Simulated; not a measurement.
# MnS₂: density of states by spin

MnS₂, trigonal, space group R3̄m (No. 166), a = 3.362 Å and c = 19.585 Å. Calculated with the LDA functional (a plane-wave cutoff of 420 eV and 14 × 14 × 14 k-points); the density of states was taken on 20 × 20 × 20 k-points. Moments: Mn 2.7 μB, on a single atom of the cell. Other orders can lie lower.

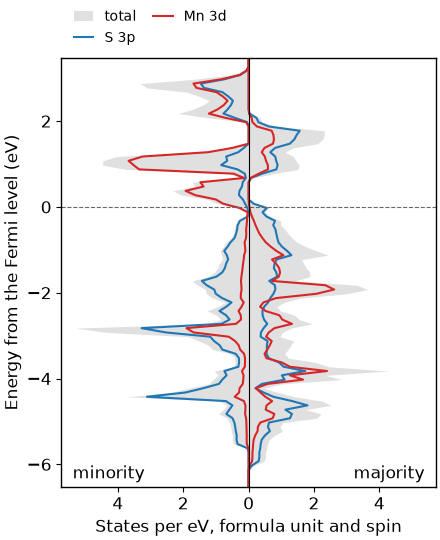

Filled majority states outnumber filled minority ones by 2.92 per formula unit: that is the net spin moment in μB. At the Fermi level the two spins have 0.50 (majority) and 0.49 (minority) states per eV and formula unit. Averaged over filled and empty states, the Mn 3d states of the two spins are centred at −2.3 and 0.2 eV, an exchange splitting of 2.5 eV. A measurement may find a gap here, which a calculation loses easily through its functional, its magnetic order or a cell that keeps atoms alike.

Whether MnS₂ takes this structure at room conditions isn't tested here.

The run (SCF, fields at the nuclei and DOS, LDA, spin-polarised, MnS2, 3 atoms, k-mesh 14×14×14, cutoff 420 eV, dense mesh 20×20×20) took 11 s on 4 threads of AMD EPYC 9R45 (Zen 5), shared host.
